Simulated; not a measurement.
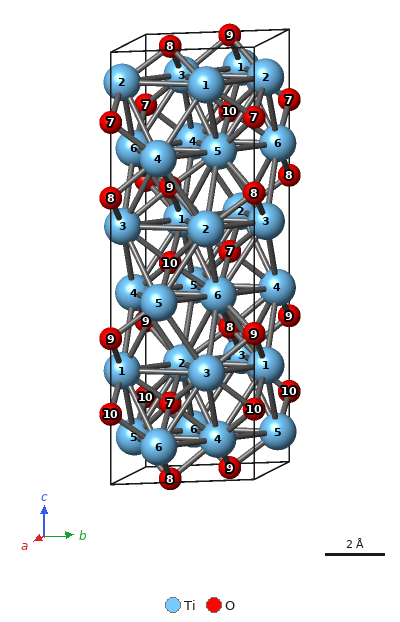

The structure as given in the input (ball-and-stick view of the cell 3 times as large as that of the calculation, set on its symmetry axes, seen slightly off an axis; atoms are numbered from 1 in the order of the input). An atom can appear more than once, as a periodic image. Near neighbours in the periodic cell (some may lie outside the picture): Ti has 4 O at 2.07 to 2.13 Å and 12 Ti at 2.92 to 3.01 Å; O has 6 Ti at 2.07 to 2.13 Å.

# Ti$_{3}$O$_{2}$: geometry relaxation (part 1 of 2)

Ti$_{3}$O$_{2}$ (10 atoms in the cell), computed with DFT r2SCAN, scalar-relativistic, plane waves, PAW, no spin polarisation.

The structure derives from a Materials Project entry. It belongs to a series of runs on one base structure; here: relaxed functional: r2SCAN. Figures and captions count atoms from 1; the log counts them from 0 in places.

## Input file
```yaml
crystal:
  lattice:
    - [2.5510662879, 1.4728588081, 4.9537952125]
    - [-2.5510662879, 1.4728588081, 4.9537952125]
    - [0.0, -2.9457176161, 4.9537952125]
  atoms:
    - { symbol: Ti, position: [0.91919994, 0.58080006, 0.25] }
    - { symbol: Ti, position: [0.58080006, 0.25, 0.91919994] }
    - { symbol: Ti, position: [0.25, 0.91919994, 0.58080006] }
    - { symbol: Ti, position: [0.75, 0.08080006, 0.41919994] }
    - { symbol: Ti, position: [0.41919994, 0.75, 0.08080006] }
    - { symbol: Ti, position: [0.08080006, 0.41919994, 0.75] }
    - { symbol: O, position: [0.83746095, 0.83746095, 0.83746095] }
    - { symbol: O, position: [0.66253905, 0.66253905, 0.66253905] }
    - { symbol: O, position: [0.33746095, 0.33746095, 0.33746095] }
    - { symbol: O, position: [0.16253905, 0.16253905, 0.16253905] }
basis:
  ecutwfc: 500
kpoints:
  mp_grid: { grid: [12, 12, 12] }
hamiltonian:
  xc: r2scan
scf:
  occupations: { method: gaussian, width: 0.1 }
output:
  forces: true
  stress: true
  eigenvalues: true
relax:
  adjacent_minimum: "off"
  f_tol: 0.01
  max_steps: 60
  cell: { stress_tol: 0.05 }
```

Hardware: 2 threads of Intel Xeon @ 2.50GHz (Skylake/Cascade Lake), 189 GiB of memory available, shared host.

Run as:
```bash
dft run input.yaml --threads 2 --pin off --max-ram 5120MiB --backend cpu --events-out ev --progress --plain --runs-dir out
```

## The program's output
```
Engine: dft, x86_64-unknown-linux-gnu
Pseudopotentials: kind: paw
Pseudopotential: Ti, paw, valence charge 12, recommended cutoff 500 eV (meta_gga), Ti.paw
Pseudopotential: O, paw, valence charge 6, recommended cutoff 500 eV (meta_gga), O.paw
Functional definition: r2SCAN
  parameter k0 = 0.174
  parameter k1 = 0.065
  parameter a1 = 4.9479
  exchange = r2scan_x(k0 = k0, k1 = k1, a1 = a1)
  correlation = r2scan_c
Crystal: 10 atoms, lattice volume = 111.679 Å³
Basis set: ecut = 500 eV, 2845 PW (Γ), exchange–correlation on 180×180×180 points (64 copies of the dense FFT grid, shifted against one another)
Bands: 58, of which v1, the nominal top of the filled ones, is band 48 counted from 1 (47 counted from 0)
Symmetry: 12 space group operations
Space group: R-3c (ITA 167), of the structure as read, at distance tolerance 4.8e-5 Å
k-points: 189 of 1728
Non-local potential: Ti, projectors of the file, l = 0: 3, l = 1: 2, l = 2: 3, l = 3: 1
Non-local potential: O, projectors of the file, l = 0: 2, l = 1: 2, l = 2: 1
PAW form: soft (Blöchl's): semilocal exchange-correlation on the pseudo side does not see the compensation charge
PAW frozen core: Ti, regenerated for the run's functional (the file was generated under x = pbe(κ = 0.804, μ = 0.2195149727645171), c = pbe(β = 0.06672455060314922))
PAW frozen core: O, regenerated for the run's functional (the file was generated under x = pbe(κ = 0.804, μ = 0.2195149727645171), c = pbe(β = 0.06672455060314922))
PAW one-centre angular grid: Ti, 590 points (default); XC on 160 Gauss nodes
PAW one-centre angular grid: O, 302 points (default); XC on 160 Gauss nodes
Initial density: superposition of atomic densities (neutral atoms: chi_scale 0, normalization atom), corrected by the library's trained network
Initial wavefunctions: pseudopotential atomic-orbital guess
Functional: x = r2scan, c = r2scan; τ floored in thin density (d = 2e-4 eV/Å³)
SCF iter   1: F=—  HF=-17312.428451 eV  |F-HF|=—  |Δ(HF+E_count)|=         —  Δρ=2.30e-2  dr2=5.52e-1  dr2_τ=4.62e-1  ethr=1.77e-3  ⟨swp⟩=6.0  Hψ=43135  notcnv=0
preconditioner: auto → Kerker (q_TF=auto, 2.660 Å⁻¹)  [metal: Δε(μ)=0.016 eV  Ē_g=9.788 eV  σ=0.100 eV  W_gap=0.09  n_scr=34 (ndim 8)  ℏωp=24.3 eV  f_vac=0.000  D(μ)=2.46/eV (n_scr^D=14)]
SCF iter   2: F=—  HF=-17312.834985 eV  |F-HF|=—  |Δ(HF+E_count)|=   4.07e-1  Δρ=8.35e-3  dr2=4.66e-2  dr2_τ=9.65e-3  ethr=5.75e-4  ⟨swp⟩=3.2  Hψ=22523  notcnv=0  defer=757
SCF iter   3: F=—  HF=-17312.840204 eV  |F-HF|=—  |Δ(HF+E_count)|=   5.22e-3  Δρ=4.21e-3  dr2=7.21e-3  dr2_τ=1.06e-3  ethr=4.86e-5  ⟨swp⟩=2.0  Hψ=13952  notcnv=0  defer=757
SCF iter   4: F=—  HF=-17312.844567 eV  |F-HF|=—  |Δ(HF+E_count)|=   4.36e-3  Δρ=1.05e-3  dr2=1.10e-3  dr2_τ=7.73e-5  ethr=7.51e-6  ⟨swp⟩=2.0  Hψ=14760  notcnv=0  defer=757
SCF iter   5: F=—  HF=-17312.844590 eV  |F-HF|=—  |Δ(HF+E_count)|=   2.32e-5  Δρ=2.61e-4  dr2=5.18e-5  dr2_τ=6.39e-6  ethr=1.15e-6  ⟨swp⟩=2.0  Hψ=14743  notcnv=0  defer=757
SCF iter   6: F=—  HF=-17312.844714 eV  |F-HF|=—  |Δ(HF+E_count)|=   1.24e-4  Δρ=1.02e-4  dr2=1.24e-5  dr2_τ=4.63e-7  ethr=5.40e-8  ⟨swp⟩=2.1  Hψ=16083  notcnv=0  defer=757
SCF iter   7: F=—  HF=-17312.844714 eV  |F-HF|=—  |Δ(HF+E_count)|=   3.73e-7  Δρ=1.69e-5  dr2=4.56e-7  dr2_τ=1.20e-8  ethr=1.29e-8  ⟨swp⟩=2.0  Hψ=14678  notcnv=0  defer=757
SCF iter   8: F=-17312.844714 eV  HF=-17312.844714 eV  |F-HF|=1.80e-8  |Δ(HF+E_count)|=   3.58e-8  Δρ=5.20e-6  dr2=3.93e-8  dr2_τ=1.48e-9  ethr=1.04e-10  ⟨swp⟩=13.3  Hψ=46766  notcnv=0
SCF 1 converged in 8 iterations: F = -17312.844714 eV  dr2 = 3.93e-8
  greatest PAW one-centre occupation: 1.003 electrons in one spin orbital (limit 2), on the Ti atom at site 5 (counted from 0), in its partial waves of l = 1
relax step   1: F+E_penalty+E_count = -17312.84471406 eV  Δ(F+E_penalty+E_count) = +0.000e0 eV  max|allowed force component| = 2.606e-2 eV/Å  Δτ_max = 0.0000 Å  P = -1.247 GPa  Ω = 111.679 Å³  (8 SCF iters, dr2 threshold 1.00e-7 eV, accepted)
Crystal: 10 atoms, lattice volume = 111.149 Å³
Initial density: handed on by an earlier stage of this run
Initial wavefunctions: those handed on with the density
iter 1 solved again at ethr=1.21e-7 eV; its pass at ethr=3.10e-3 eV (dr2=1.16e-4 eV) is discarded
SCF iter   1: F=—  HF=-17312.845323 eV  |F-HF|=—  |Δ(HF+E_count)|=         —  Δρ=2.14e-4  dr2=8.48e-5  dr2_τ=1.68e-3  ethr=1.21e-7  ⟨swp⟩=2.0  Hψ=52920  notcnv=0
preconditioner: auto → Kerker (q_TF=auto, 2.662 Å⁻¹)  [metal: Δε(μ)=0.011 eV  Ē_g=9.505 eV  σ=0.100 eV  W_gap=0.06  n_scr=34 (ndim 8)  ℏωp=24.4 eV  f_vac=0.000  D(μ)=2.49/eV (n_scr^D=14)]
SCF iter   2: F=—  HF=-17312.847625 eV  |F-HF|=—  |Δ(HF+E_count)|=   2.30e-3  Δρ=2.21e-4  dr2=4.73e-5  dr2_τ=4.19e-6  ethr=8.84e-8  ⟨swp⟩=2.0  Hψ=20092  notcnv=0
SCF iter   3: F=—  HF=-17312.847623 eV  |F-HF|=—  |Δ(HF+E_count)|=   2.48e-6  Δρ=8.75e-5  dr2=1.54e-5  dr2_τ=1.02e-6  ethr=4.93e-8  ⟨swp⟩=2.0  Hψ=14963  notcnv=0
SCF iter   4: F=—  HF=-17312.847622 eV  |F-HF|=—  |Δ(HF+E_count)|=   6.73e-7  Δρ=5.39e-5  dr2=3.80e-6  dr2_τ=2.15e-7  ethr=1.60e-8  ⟨swp⟩=3.0  Hψ=20064  notcnv=0
SCF iter   5: F=—  HF=-17312.847621 eV  |F-HF|=—  |Δ(HF+E_count)|=   7.30e-7  Δρ=3.65e-5  dr2=1.52e-6  dr2_τ=1.11e-7  ethr=3.96e-9  ⟨swp⟩=2.0  Hψ=12487  notcnv=0
SCF iter   6: F=-17312.847621 eV  HF=-17312.847621 eV  |F-HF|=1.36e-7  |Δ(HF+E_count)|=   2.36e-7  Δρ=1.54e-5  dr2=2.35e-7  dr2_τ=1.47e-8  ethr=1.04e-9  ⟨swp⟩=5.2  Hψ=33513  notcnv=0
SCF 2 converged in 6 iterations: F = -17312.847621 eV  dr2 = 2.35e-7
relax step   2: F+E_penalty+E_count = -17312.84762113 eV  Δ(F+E_penalty+E_count) = -2.907e-3 eV  max|allowed force component| = 2.019e-2 eV/Å  Δτ_max = 0.0003 Å  P = -0.233 GPa  Ω = 111.149 Å³  energy of the carried Pulay correction = +4.523e-4 eV  (6 SCF iters, dr2 threshold 1.00e-6 eV, accepted)
Crystal: 10 atoms, lattice volume = 111.036 Å³
iter 1 solved again at ethr=8.25e-8 eV; its pass at ethr=3.10e-3 eV (dr2=7.92e-5 eV) is discarded
SCF iter   1: F=—  HF=-17312.847481 eV  |F-HF|=—  |Δ(HF+E_count)|=         —  Δρ=2.63e-4  dr2=7.06e-5  dr2_τ=1.02e-3  ethr=8.25e-8  ⟨swp⟩=2.9  Hψ=52216  notcnv=0
preconditioner: auto → Kerker (q_TF=auto, 2.663 Å⁻¹)  [metal: Δε(μ)=0.012 eV  Ē_g=9.514 eV  σ=0.100 eV  W_gap=0.06  n_scr=34 (ndim 8)  ℏωp=24.4 eV  f_vac=0.000  D(μ)=2.49/eV (n_scr^D=14)]
SCF iter   2: F=—  HF=-17312.847861 eV  |F-HF|=—  |Δ(HF+E_count)|=   3.80e-4  Δρ=1.45e-4  dr2=2.71e-5  dr2_τ=1.02e-6  ethr=7.35e-8  ⟨swp⟩=2.0  Hψ=20055  notcnv=0
SCF iter   3: F=—  HF=-17312.847859 eV  |F-HF|=—  |Δ(HF+E_count)|=   2.04e-6  Δρ=9.30e-5  dr2=8.21e-6  dr2_τ=1.26e-6  ethr=2.82e-8  ⟨swp⟩=2.0  Hψ=15513  notcnv=0
SCF iter   4: F=—  HF=-17312.847858 eV  |F-HF|=—  |Δ(HF+E_count)|=   1.53e-6  Δρ=3.61e-5  dr2=1.43e-6  dr2_τ=7.64e-8  ethr=8.56e-9  ⟨swp⟩=2.0  Hψ=14218  notcnv=0
SCF iter   5: F=-17312.847858 eV  HF=-17312.847858 eV  |F-HF|=1.76e-8  |Δ(HF+E_count)|=   1.66e-7  Δρ=1.18e-5  dr2=1.43e-7  dr2_τ=1.47e-8  ethr=1.67e-10  ⟨swp⟩=4.5  Hψ=42115  notcnv=0
the search or the solves at the SCF's close seem to have found levels that the self-consistency loop had missed (the run counts 1). By its estimate they hold under 1e-12 electrons; where the run keeps them, the occupations were computed again with them
SCF 3 converged in 5 iterations: F = -17312.847858 eV  dr2 = 1.43e-7
relax step   3: F+E_penalty+E_count = -17312.84785751 eV  Δ(F+E_penalty+E_count) = -2.364e-4 eV  max|allowed force component| = 6.141e-3 eV/Å  Δτ_max = 0.0014 Å  P = +0.006 GPa  Ω = 111.036 Å³  energy of the carried Pulay correction = +5.490e-4 eV  (5 SCF iters, dr2 threshold 1.60e-7 eV, accepted)
Initial wavefunctions: pseudopotential atomic-orbital guess (no wavefunctions were taken with the density)
iter 1 solved again at ethr=5.13e-7 eV; its pass at ethr=3.10e-3 eV (dr2=4.92e-4 eV) is discarded
SCF iter   1: F=—  HF=-17312.847227 eV  |F-HF|=—  |Δ(HF+E_count)|=         —  Δρ=2.39e-5  dr2=1.92e-7  dr2_τ=4.11e-7  ethr=5.13e-7  ⟨swp⟩=3.6  Hψ=67234  notcnv=0
eigensolver tolerance schedule: the retry pair's looser diagonalisation over-reported the residual by 2557.55 of it (diagonalisation noise at 0.73 of the residual, at the tolerance the schedule requests for it); recorded, not acted on — ethr = c·dr2/N_el stays at c = 1.0e-1
preconditioner: auto → Kerker (q_TF=auto, 2.663 Å⁻¹)  [metal: Δε(μ)=0.012 eV  Ē_g=9.513 eV  σ=0.100 eV  W_gap=0.07  n_scr=34 (ndim 8)  ℏωp=24.4 eV  f_vac=0.000  D(μ)=2.49/eV (n_scr^D=14)]
SCF iter   2: F=—  HF=-17312.847299 eV  |F-HF|=—  |Δ(HF+E_count)|=   7.18e-5  Δρ=1.37e-5  dr2=9.17e-8  dr2_τ=2.38e-8  ethr=2.00e-10  ⟨swp⟩=3.0  Hψ=15693  notcnv=0
SCF iter   3: F=—  HF=-17312.847299 eV  |F-HF|=—  |Δ(HF+E_count)|=   2.95e-8  Δρ=3.67e-6  dr2=1.91e-8  dr2_τ=1.88e-9  ethr=9.55e-11  ⟨swp⟩=3.0  Hψ=18846  notcnv=0
SCF iter   4: F=—  HF=-17312.847299 eV  |F-HF|=—  |Δ(HF+E_count)|=  7.68e-10  Δρ=1.74e-6  dr2=3.79e-9  dr2_τ=3.15e-10  ethr=1.99e-11  ⟨swp⟩=2.0  Hψ=14624  notcnv=0
SCF iter   5: F=—  HF=-17312.847299 eV  |F-HF|=—  |Δ(HF+E_count)|=  1.13e-10  Δρ=8.81e-7  dr2=6.74e-10  dr2_τ=1.24e-10  ethr=3.94e-12  ⟨swp⟩=2.0  Hψ=15499  notcnv=0
SCF iter   6: F=-17312.847299 eV  HF=-17312.847299 eV  |F-HF|=1.09e-11  |Δ(HF+E_count)|=  1.38e-10  Δρ=1.54e-7  dr2=2.31e-11  dr2_τ=3.53e-12  ethr=1.00e-12  ⟨swp⟩=6.4  Hψ=44085  notcnv=0
SCF 4 converged in 6 iterations: F = -17312.847299 eV  dr2 = 2.31e-11
  greatest PAW one-centre occupation: 1.003 electrons in one spin orbital (limit 2), on the Ti atom at site 3 (counted from 0), in its partial waves of l = 1
relax step   4: F+E_penalty+E_count = -17312.84729857 eV  Δ(F+E_penalty+E_count) = +5.589e-4 eV  max|allowed force component| = 6.386e-3 eV/Å  Δτ_max = 0.0000 Å  P = +0.006 GPa  Ω = 111.036 Å³  stress off target by 6.55e-3 GPa  SCF on the basis re-selected at this cell (its energy is not comparable with the rows above)  (6 SCF iters)
```

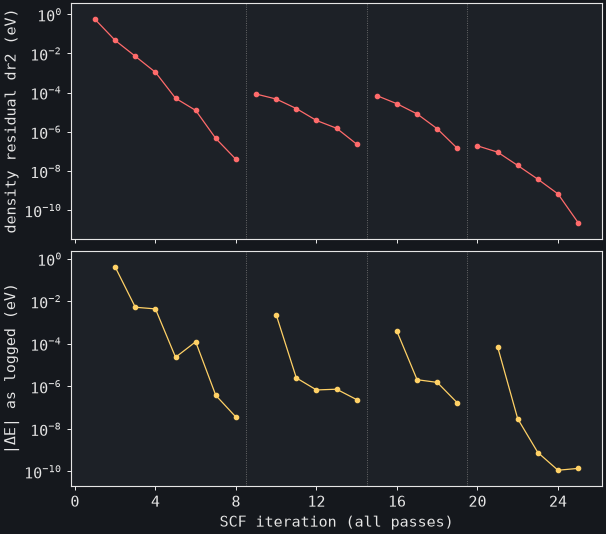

Convergence of the self-consistent field: density residual dr2 and size of the energy change against the SCF iteration. The dotted lines part the SCF passes of the relaxation: geometry steps, rejected trials and re-solves on a re-selected basis. The passes take 8, 6, 5 and 6 iterations.

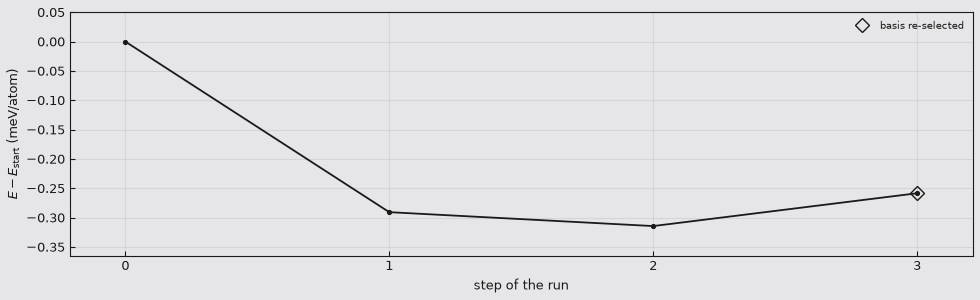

Progress of the relaxation, step by step (the first geometry is step 0 here and step 1 in the log). Over 2 geometry steps the energy falls by 0.3 meV per atom. The largest force component goes from 0.026 to 0.0064 eV/Å. Pressure: −1.25 GPa at the start and 0.01 GPa at the end. The atoms keep their places relative to the cell (all moves are under 0.005 Å). The volume changes by −0.6 %, with a = b 5.102 → 5.094 Å (−0.2 %), c 14.861 → 14.826 Å (−0.2 %). Among the contacts that change: Ti1–Ti2 2.923 → 2.916 Å, Ti1–Ti6 2.997 → 2.990 Å, Ti1–Ti4 3.008 → 3.002 Å, Ti1–O10 2.130 → 2.126 Å. The space group stays R-3c (No. 167). A last SCF at the same geometry on a re-selected plane-wave basis shifts the energy by +0.1 meV per atom. (Atoms are counted from 1 in the order of the input.)

Run time: the r2SCAN cell relaxation behind this (10 atoms in its input) took 9.1 min of wall time on 2 threads of Intel Xeon at 2.5 GHz (Skylake/Cascade Lake). The machine was shared with other jobs. The program was a development build.
